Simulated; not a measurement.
# La_Sr in SrO (Fm-3m): charge-transition levels and formation energies

Aim: at which Fermi levels does La_Sr in SrO (Fm-3m) change its charge? The model is a cell of 54 host atoms with 1 Sr taken out and 1 La put in.

Main program and level: unnamed code; place-levels on r2SCAN runs: charge-transition levels and formation energies with image-charge correction and potential alignment at the atomic sites; PAW set soft_1.

**1. Set-up**

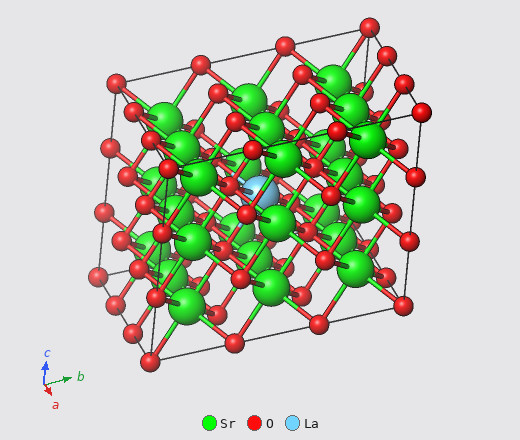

The cell as given, slightly off an axis (strontium green, oxygen red, lanthanum blue). Bonds to atoms that aren't drawn are left out. Some periodic images of atoms are drawn too.

The cell holds 54 atoms: 26 Sr, 27 O and 1 La. Cell: a = 10.947 Å, b = 10.947 Å, c = 10.947 Å, α = 60.0°, β = 60.0°, γ = 60.0°. It derives from SrO (space group Fm-3m). Nearest the centre at fractional (0.500, 0.500, 0.500): La27 at 0.00 Å, O30 at 2.58 Å, O36 at 2.58 Å, O52 at 2.58 Å, O48 at 2.58 Å, O46 at 2.58 Å, O34 at 2.58 Å, Sr11 at 3.65 Å.

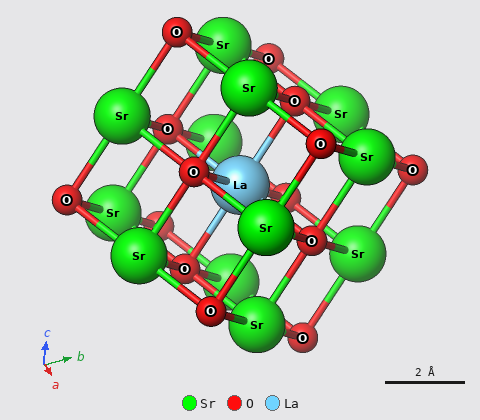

The atoms within 5 Å of the centre.

The host's dielectric constants go in as inputs: 3.86 for the electrons alone, 21.43 with the ions, computed on the host (DFPT, PBEsol, on the r2SCAN cell), and a cell off the functional's own equilibrium shifts the ionic part.

The cell's shortest repeat is 10.9 Å.

**2. Charge states**

A transition level is the Fermi level at which two charge states cost the same, so each charge needs its own total energy, at its own relaxed structure.

Each atom starts 0.05 Å or so off its site in a random direction: a symmetric start keeps its symmetry, and would miss off-centre moves and Jahn–Teller distortions. Forces are taken at one point at (¼, ¼, ¼). The cell holds 1 electron more than the neutral one, with a uniform background that keeps it neutral on the whole.

The sampling was tested on the host first: at the k-points planned (1x1x1 shifted 0.25 0.25 0.25) its energy lies 0.003 eV an atom from the dense-mesh value, under the bound of 0.02 eV set for this test; that bounds the host's error, not the defect's.

One of the inputs; charge, spin and start change from state to state.

Contents of qm1.relax/input.yaml:

```yaml
crystal:
  lattice:
    - [0.0, 7.74040792, 7.74040792]
    - [7.74040792, 0.0, 7.74040792]
    - [7.74040792, 7.74040792, 0.0]
  atoms:
    - { symbol: Sr, position: [0.16666667, 0.16666667, 0.16666667] }
    - { symbol: O, position: [0.0, 0.0, 0.0] }
[... 6 atom lines left out ...]
    - { symbol: Sr, position: [0.16666667, 0.5, 0.5] }
[... 1 atom line left out ...]
    - { symbol: Sr, position: [0.16666667, 0.5, 0.83333333] }
[... 3 atom lines left out ...]
    - { symbol: Sr, position: [0.16666667, 0.83333333, 0.5] }
[... 2 atom lines left out ...]
    - { symbol: O, position: [0.0, 0.66666667, 0.66666667] }
[... 2 atom lines left out ...]
    - { symbol: Sr, position: [0.5, 0.16666667, 0.5] }
[... 1 atom line left out ...]
    - { symbol: Sr, position: [0.5, 0.16666667, 0.83333333] }
[... 1 atom line left out ...]
    - { symbol: Sr, position: [0.5, 0.5, 0.16666667] }
[... 1 atom line left out ...]
    - { symbol: La, position: [0.5, 0.5, 0.5] }
[... 1 atom line left out ...]
    - { symbol: Sr, position: [0.5, 0.5, 0.83333333] }
    - { symbol: O, position: [0.33333333, 0.33333333, 0.66666667] }
    - { symbol: Sr, position: [0.5, 0.83333333, 0.16666667] }
[... 1 atom line left out ...]
    - { symbol: Sr, position: [0.5, 0.83333333, 0.5] }
    - { symbol: O, position: [0.33333333, 0.66666667, 0.33333333] }
[... 1 atom line left out ...]
    - { symbol: O, position: [0.33333333, 0.66666667, 0.66666667] }
[... 2 atom lines left out ...]
    - { symbol: Sr, position: [0.83333333, 0.16666667, 0.5] }
[... 3 atom lines left out ...]
    - { symbol: Sr, position: [0.83333333, 0.5, 0.16666667] }
[... 1 atom line left out ...]
    - { symbol: Sr, position: [0.83333333, 0.5, 0.5] }
    - { symbol: O, position: [0.66666667, 0.33333333, 0.33333333] }
[... 1 atom line left out ...]
    - { symbol: O, position: [0.66666667, 0.33333333, 0.66666667] }
[... 3 atom lines left out ...]
    - { symbol: O, position: [0.66666667, 0.66666667, 0.33333333] }
[... 1 atom line left out ...]
    - { symbol: O, position: [0.66666667, 0.66666667, 0.66666667] }
  host:
    repeats: [3, 3, 3]
    atoms:
      - { symbol: Sr, position: [0.5, 0.5, 0.5] }
      - { symbol: O, position: [0.0, 0.0, 0.0] }
total_charge: -1
basis:
  ecutwfc: 500
  xc_grid: 2
hamiltonian:
  xc: r2scan
  pseudopotentials: { kind: paw, paw: { folder: soft_1 } }
kpoints:
  mp_grid: { grid: [1, 1, 1], shift: [0.25, 0.25, 0.25] }
scf:
  occupations: { method: fixed }
  max_iter: 80
output:
  forces: true
  charged_corrections:
    epsilon: 3.86
    static_epsilon: 21.43
    defect_position: [0.5, 0.5, 0.5]
relax:
  f_tol: 0.02
  max_steps: 80
  random_displacement: { amplitude: 0.05, seed: 3219 }
checkpoint:
  write: "../qm1.relax.run"
  compress: false
  write_wavefunctions: true
  write_every: 100000
```

Started as:

```bash
$ dft run input.yaml --threads 8 --pin off --max-ram 15073MiB --backend cpu --events-out ev --progress --plain --runs-dir out
```

The relaxed structure is kept and the sampling changed to a 2×2×2 shifted mesh.

The run of this state that the levels use, under r2SCAN:

Contents of qm1.point/input.yaml:

```yaml
crystal:
  checkpoint: "../qm1.relax.run"
  host: checkpoint
total_charge: -1
basis:
  ecutwfc: 500
  xc_grid: 2
hamiltonian:
  xc: r2scan
  pseudopotentials: { kind: paw, paw: { folder: soft_1 } }
kpoints:
  mp_grid: { grid: [2, 2, 2], shift: [0.5, 0.5, 0.5] }
scf:
  occupations: { method: fermi_dirac, width: 0.01 }
  max_iter: 80
output:
  forces: true
  eigenvalues: true
  charged_corrections:
    epsilon: 3.86
    static_epsilon: 21.43
    defect_position: [0.5, 0.5, 0.5]
  eigenstates: { localisation: true }
  populations: true
  band_densities: [{ bands: [v1, v1] }, { bands: [c1, c1] }]
  write_density: true
  write_potential: true
  volumetric_format: npy
checkpoint:
  read: "../qm1.relax.run"
  write: "../qm1.point.run"
  compress: false
  write_wavefunctions: false
  write_every: 100000
```

Relaxations under r2SCAN at one point at (¼, ¼, ¼); times on 8 threads of Arm Neoverse V1, shared host:

| charge | moment (μB) | occupations | outcome | steps | largest displacement against the far atoms (Å) | time |
| --- | --- | --- | --- | --- | --- | --- |
| −1 | 0 | fixed | converged | 12 | 0.08 | 2.3 min |
| 0 | 1 | fixed | converged | 8 | 0.09 | 3.9 min |
| +1 | 0 | fixed | converged | 4 | 0.10 | 58 s |
| −1 | 2 | fixed | converged | 9 | 0.07 | 4.5 min |

Single points under r2SCAN at a 2×2×2 shifted mesh; times on 8 threads of Arm Neoverse V1, shared host:

| charge | moment (μB) | occupations | outcome | time |
| --- | --- | --- | --- | --- |
| −1 | 0 | fermi-dirac | converged | 79 s |
| 0 | 1 | fermi-dirac | converged | 3.3 min |
| +1 | 0 | fermi-dirac | converged | 72 s |
| −1 | 2 | fermi-dirac | converged | 3.4 min |

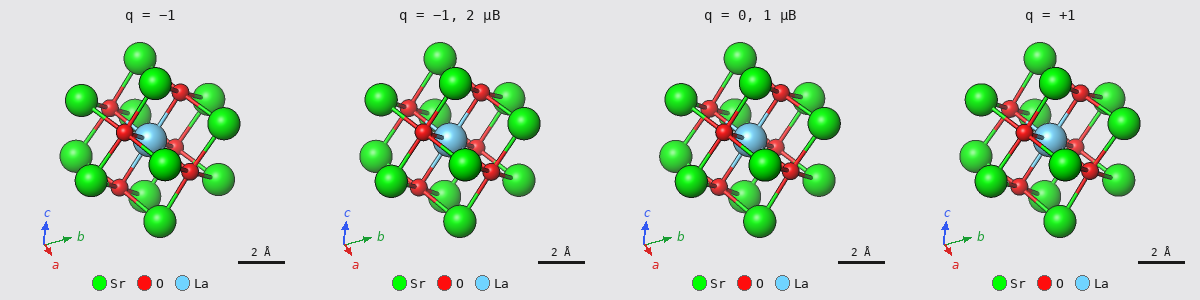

The structures near the centre after relaxation with r2SCAN, by charge.

Distances (Å) from La27 to the nearest atoms after relaxation with r2SCAN:

| charge | moment (μB) | 1. | 2. | 3. | 4. | 5. | 6. |
| --- | --- | --- | --- | --- | --- | --- | --- |
| −1 | 0 | O 2.51 | O 2.51 | O 2.51 | O 2.51 | O 2.51 | O 2.51 |
| −1 | 2 | O 2.51 | O 2.51 | O 2.54 | O 2.54 | O 2.54 | O 2.54 |
| 0 | 1 | O 2.49 | O 2.49 | O 2.50 | O 2.50 | O 2.50 | O 2.50 |
| +1 | 0 | O 2.48 | O 2.48 | O 2.48 | O 2.48 | O 2.48 | O 2.48 |

**3. Levels against the band edges, r2SCAN**

A charged cell interacts with its images and the background, and its potential has another zero than the host's. place-levels removes the first by a point-charge model, screened by the static dielectric constant since the ions have relaxed around the charge, and the second by comparing potentials at atoms far from the defect.

The host is a run of the defect-free crystal in the same cutoffs, grids and k-points, so that basis and sampling errors cancel in part in the differences. Its band edges come from a run of the primitive cell that searches the zone for them. Chemical potentials are energies per atom of Sr (fcc) and La (dhcp), run with the same functional and cutoff.

Contents of levels.point.yaml:

```yaml
host:
  run: host.point.run
  levels_from: { run: edges.point.run }
states: [qm1.point.run, q0_M1.point.run, qp1.point.run, qm1_M2.point.run]
geometry_from:
  qm1.point.run: qm1.relax.run
  q0_M1.point.run: q0_M1.relax.run
  qp1.point.run: qp1.relax.run
  qm1_M2.point.run: qm1_M2.relax.run
chemical_potentials:
  Sr:
    energy: -3555.131429
    dataset: "<sha256 of the dataset>"
  La:
    energy: -6264.872275
    dataset: "<sha256 of the dataset>"
epsilon: 3.86
static_epsilon: 21.43
vertical:
  - { from: qm1.point.run, to: qm1.point_neutral.run }
  - { from: qp1.point.run, to: qp1.point_neutral.run }
  - { from: qm1_M2.point.run, to: qm1_M2.point_neutral.run }
```

Started as:

```bash
$ dft place-levels levels.point.yaml -- --threads 8 --pin off --max-ram 15073MiB
```

Numbers of over 12 decimals in the logs are rounded to 6 here.

The program printed:

```text
[... repeated set-up lines and file paths are left out, and long positions are rounded to six places ...]
(+1/0) 3.849 eV above the valence edge (+3.880 eV without the band-filling correction), in the conduction band
(0/-1) 3.891 eV above the valence edge (+4.048 eV without the band-filling correction), in the conduction band
formation energy of charge +1: -3.535 eV with the Fermi level at the valence edge
formation energy of charge 0: +0.314 eV with the Fermi level at the valence edge
formation energy of charge -1: +4.205 eV with the Fermi level at the valence edge
vertical -1 to 0: no energy, since no alignment is typed
  the change from vertical[0].from (qm1.point.run) to vertical[0].to (qm1.point_neutral.run): by its potential at epsilon 3.86 it stands at 0.501 0.497 0.501, with an rms radius of about 5.9 Å (3.3 3.5 3.3 Å across the planes of the cell's vectors); [...]
vertical +1 to 0: no energy, since no alignment is typed
  the change from vertical[1].from (qp1.point.run) to vertical[1].to (qp1.point_neutral.run): by its potential at epsilon 3.86 it stands at 0.500 0.500 0.500, with an rms radius of about 6.3 Å (3.6 3.6 3.6 Å across the planes of the cell's vectors); [...]
vertical -1 to 0: no energy, since no alignment is typed
  the change from vertical[2].from (qm1_M2.point.run) to vertical[2].to (qm1_M2.point_neutral.run): by its potential at epsilon 3.86 it stands at 0.499 0.500 0.501, with an rms radius of about 4.4 Å (2.7 2.4 2.4 Å across the planes of the cell's vectors); [...]
  edges by r2scan of host.levels_from (edges.point.run), its mesh sampled to repeats of 32.84 Å (the valence edge +0.086 eV and the conduction edge -0.223 eV from those of the host's own run), gap 3.799 eV; the host is sampled to repeats of 21.89 Å
  the defect's cells are sampled to repeats of 21.89 Å, like sampling
  charge +1: -114151.7387 eV with its correction of +0.244 eV, at epsilon 21.43, aligned at sites: +0.1444 eV, mean over 21 atomic sites at or beyond 5.47 Å from the defect at [0.5000, 0.5000, 0.5000], with +0.000000 for the charge's moments and without [...]
  charge 0: +0.000 eV for its dipole among its images, +0.000 omitted
  states[1] (q0_M1.point.run): levels filled in part (TS 0.002 eV): its energy is of no whole electron's
  charge -1: -114128.7789 eV with its correction of -0.078 eV, at epsilon 21.43, aligned at sites: +0.1776 eV, mean over 21 atomic sites at or beyond 5.47 Å from the defect at [0.5000, 0.5000, 0.5000], with +0.000000 for the charge's moments and without [...]
  states[0] (qm1.point.run): levels filled in part (TS 0.002 eV): its energy is of no whole electron's
  charge -1: states[3] (qm1_M2.point.run) stands 0.312 eV higher, with a moment of 2.00 μB against 0.00
  states[3] (qm1_M2.point.run): levels filled in part (TS 0.005 eV): its energy is of no whole electron's
  of states[2] (qp1.point.run): how wide its charge is, is not read beside other atoms or cores, and a band state would take no correction. [...]
  of states[1] (q0_M1.point.run): a band-filling correction moves a carrier to the host's band edge, which changes its energy by -0.031 eV; [...]
  of states[0] (qm1.point.run): it parts from the run at its places by a charge that spreads by about 3.5 Å along one vector (1.5 Å or more is wide), by its potential at epsilon 3.86, taken for that of held ions (one typed too small widens it), where the cell [...]
  of states[3] (qm1_M2.point.run): it parts from the run at its places by a charge that spreads by about 2.7 Å along one vector (1.5 Å or more is wide), by its potential at epsilon 3.86, taken for that of held ions (one typed too small widens it), where the [...]
  vertical[0].from (qm1.point.run): levels filled in part (TS 0.002 eV): its energy is of no whole electron's
  of vertical[0].from (qm1.point.run): it parts from the run at its places by a charge that spreads by about 3.5 Å along one vector (1.5 Å or more is wide), by its potential at epsilon 3.86, taken for that of held ions (one typed too small widens it), where [...]
  of vertical[0].to (qm1.point_neutral.run): its moments are held at its close (magnetization.spin_locking), by a field of 0.076 eV a Bohr magneton, and its energy and levels are of the state that this holds: a run that lets them go can end lower; [...]
  of vertical[1].from (qp1.point.run): it parts from the run at its places by a charge that spreads by about 3.6 Å along one vector (1.5 Å or more is wide), by its potential at epsilon 3.86, taken for that of held ions (one typed too small widens it), where [...]
  vertical[1].to (qp1.point_neutral.run): levels filled in part (TS 0.005 eV): its energy is of no whole electron's
  of vertical[1].to (qp1.point_neutral.run): its moments are held at its close (magnetization.spin_locking), by a field of 0.094 eV a Bohr magneton, and its energy and levels are of the state that this holds: a run that lets them go can end lower; [...]
  vertical[2].from (qm1_M2.point.run): levels filled in part (TS 0.005 eV): its energy is of no whole electron's
  of vertical[2].from (qm1_M2.point.run): its moments are held at its close (magnetization.spin_locking), by a field of 0.250 eV a Bohr magneton, and its energy and levels are of the state that this holds: a run that lets them go can end lower; [...]
  vertical[2].to (qm1_M2.point_neutral.run): levels filled in part (TS 0.003 eV): its energy is of no whole electron's
  of vertical[2].to (qm1_M2.point_neutral.run): its moments are held at its close (magnetization.spin_locking), by a field of 0.072 eV a Bohr magneton, and its energy and levels are of the state that this holds: a run that lets them go can end lower; [...]
```

The job ended after 0.57 s (8 threads of Arm Neoverse V1, shared host).

Levels between the charges placed, in eV above the valence top:

|  | gap (eV) | (+1/0) | (0/−1) |
| --- | --- | --- | --- |
| r2SCAN | 3.80 | 3.85 | 3.89 |

Corrections by state:

| charge | moment (μB) | image terms and alignment (eV) | band filling (eV) | ε used | over the lowest of its charge, as the program ranks them, band filling apart (eV) |
| --- | --- | --- | --- | --- | --- |
| +1 | 0.0 | 0.244 | - | 21.43 | 0.000 |
| 0 | 1.0 | 0.000 | -0.031 | - | 0.000 |
| −1 | 0.0 | -0.078 | -0.188 | 21.43 | 0.000 |
| −1 | 2.0 | -0.064 | - | 21.43 | 0.312 |

The charged structures listed were also run neutral, and place-levels reads from each pair, by the potential or the spins, how wide the charge is by which they differ; that can be the carrier of either run.

| charge | rms radius (Å) | spread where it is widest against the cell (Å) | wide from (Å) | reading |
| --- | --- | --- | --- | --- |
| +1 | 6.3 | 3.62 | 1.55 | wide |
| −1 | 5.9 | 3.49 | 1.55 | wide |

The neutral runs of these pairs need not share the spin of the lowest neutral state, and very wide values only mean spread over the cell.

From the program's caveats on the states, each cut to its opening words:

- charge +1: how wide its charge is, is not read beside other atoms or cores, and a band state would take no correction
- charge +1, 0 (1 μB), −1, −1 (2 μB): its alignment with the host at atomic sites is doubtful: the cell is too small to show whether the defect's potential has decayed: take a larger one
- charge 0 (1 μB): a band-filling correction moves a carrier to the host's band edge, which changes its energy by -0.031 eV
- charge 0 (1 μB): its moments are held at its close (magnetization.spin_locking), by a field of 0.087 eV a Bohr magneton, and its energy and levels are of the state that this [...]
- charge 0 (1 μB), −1 (2 μB): flagged: stability check not made
- charge −1: it parts from the run at its places by a charge that spreads by about 3.5 Å along one vector (1.5 Å or more is wide), by its potential at epsilon 3.86, taken [...]
- charge −1: a band-filling correction moves a carrier to the host's band edge, which changes its energy by -0.188 eV
- charge −1: the host's ions (past the first shell or, of a walk that freed a part, those that it held) aren't shown at rest: they stand up to 0.030 Å off their sites, 0.30 [...]
- charge −1 (2 μB): it parts from the run at its places by a charge that spreads by about 2.7 Å along one vector (1.5 Å or more is wide), by its potential at epsilon 3.86, taken [...]
- charge −1 (2 μB): the host's ions (past the first shell or, of a walk that freed a part, those that it held) aren't shown at rest: they stand up to 0.018 Å off their sites, 0.22 [...]
- charge −1 (2 μB): its moments are held at its close (magnetization.spin_locking), by a field of 0.250 eV a Bohr magneton, and its energy and levels are of the state that this [...]

Chemical potentials of the elements' reference phases, run alike. Formation energies (elemental references), with the Fermi level at the valence top and at the conduction bottom (gap 3.80 eV):

| charge | at valence top (eV) | at conduction bottom (eV) | correction included (eV) |
| --- | --- | --- | --- |
| +1 | -3.53 | 0.26 | 0.24 |
| 0 | 0.31 | 0.31 | -0.03 |
| −1 | 4.21 | 0.41 | -0.27 |

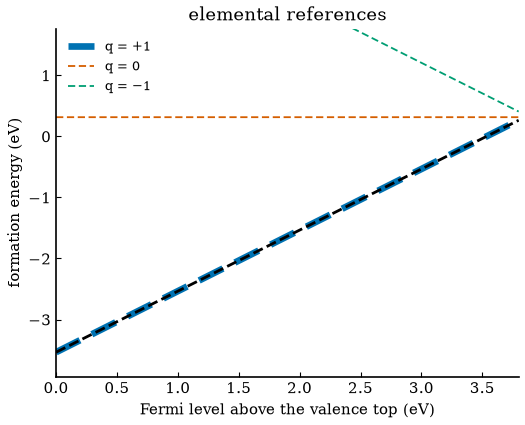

Formation energy against Fermi level; the thick line follows the lowest charge state.

**4. Effect of the sampling**

The relaxations' own energies give the levels at their sampling, for comparison.

Contents of levels.relax_mesh.yaml:

```yaml
host:
  run: host.relax.run
  levels_from: { run: edges.relax.run }
states: [qm1.relax.run, q0_M1.relax.run, qp1.relax.run, qm1_M2.relax.run]
chemical_potentials:
  Sr:
    energy: -3555.131429
    dataset: "<sha256 of the dataset>"
  La:
    energy: -6264.872275
    dataset: "<sha256 of the dataset>"
```

Started as:

```bash
$ dft place-levels levels.relax_mesh.yaml -- --threads 8 --pin off --max-ram 15073MiB
```

The program printed:

```text
[...]
formation energy of charge +1: -3.545 eV with the Fermi level at the valence edge
formation energy of charge 0: +0.315 eV with the Fermi level at the valence edge
formation energy of charge -1: +4.264 eV with the Fermi level at the valence edge
  edges by r2scan of host.levels_from (edges.relax.run), its mesh sampled to repeats of 32.84 Å (the valence edge +0.075 eV and the conduction edge -0.477 eV from those of the host's own run), gap 3.799 eV; the host is sampled to repeats of 10.95 Å
[... the lines on each state left out ...]
```

Run time: 0.19 s. Hardware: 8 threads.

Levels between neighbouring charges, in eV above the valence top:

|  | gap (eV) | (+1/0) | (0/−1) |
| --- | --- | --- | --- |
| one point at (¼, ¼, ¼) | 3.80 | 3.86 | 3.95 |
| a 2×2×2 shifted mesh | 3.80 | 3.85 | 3.89 |

Going from one point at (¼, ¼, ¼) to a 2×2×2 shifted mesh moves formation energies against the elements by up to 0.06 eV; band-filling terms, which differ between samplings, are in these energies.

**5. Summary of results**

```json
{
  "gap of the host": "3.80 eV (r2SCAN)",
  "level (plus 1/0)": "3.85 eV above the valence top, past the conduction bottom (3.88 eV above the valence top without the band-filling term)",
  "level (0/minus 1)": "3.89 eV above the valence top, past the conduction bottom (4.05 eV above the valence top without the band-filling term)",
  "lowest of the charges placed, just above the valence top (0.02 eV)": "+1",
  "lowest of the charges placed, just below the conduction bottom (0.02 eV)": "+1",
  "lowest formation energy at mid-gap of the charges run, elemental references": "-1.64 eV"
}
```

Of the charges placed (−1, 0 and +1), +1 is the lowest from 0.02 eV above the valence top to 0.02 eV below the conduction bottom, a gap of 3.80 eV. Charges above +1 were not placed, so these runs say nothing of levels that involve them. States placed: +1 at 0 μB; 0 at 1 μB; −1 at 0 μB and 2 μB. Other spin states or structures, where not listed, weren't placed. The program finds carriers beyond a band edge of the host and adds a band-filling term at charge −1 (-0.19 eV) and 0 (-0.03 eV); steps to such a charge show no bound level, and a defect level inside a band would be read the same way. La is taken at its element; compounds, which aren't counted here, bound the chemical potentials and would shift these formation energies. Going from one point at (¼, ¼, ¼) to a 2×2×2 shifted mesh moves formation energies against the elements by up to 0.06 eV; band-filling terms, which differ between samplings, are in these energies. The program doubts the alignment of potentials for at least one state, a sign that the cell is small. Limits: r2SCAN makes the gap too small and tends to spread out bound carriers; where a gas molecule sets a chemical potential or the host's formation energy, its binding is uncorrected; spin–orbit coupling, which can matter with heavy atoms, is left out; force components of up to 0.17 eV/Å remain in a run at the final settings.

[Logs are printed without paths, hosts, clocks, repeated set-up lines and the standing remarks that a program may print on its own settings, such as how far it seeks lower states.]

[Hosts, paths, dates, database ids (printed as entryN), source tags and the programs' standing remarks are cut or masked in the printed files.]

[Where a table of states has a column of steps, it counts the stored structures, which are thinned; the runs took as many ionic steps or more.]

[A defect's name tells the site on which it was built; relaxed atoms can leave that site.]

[For some hosts the program warned that the k-mesh of the response run may be too coarse for force constants and the static dielectric constant; such warnings are not shown here.]
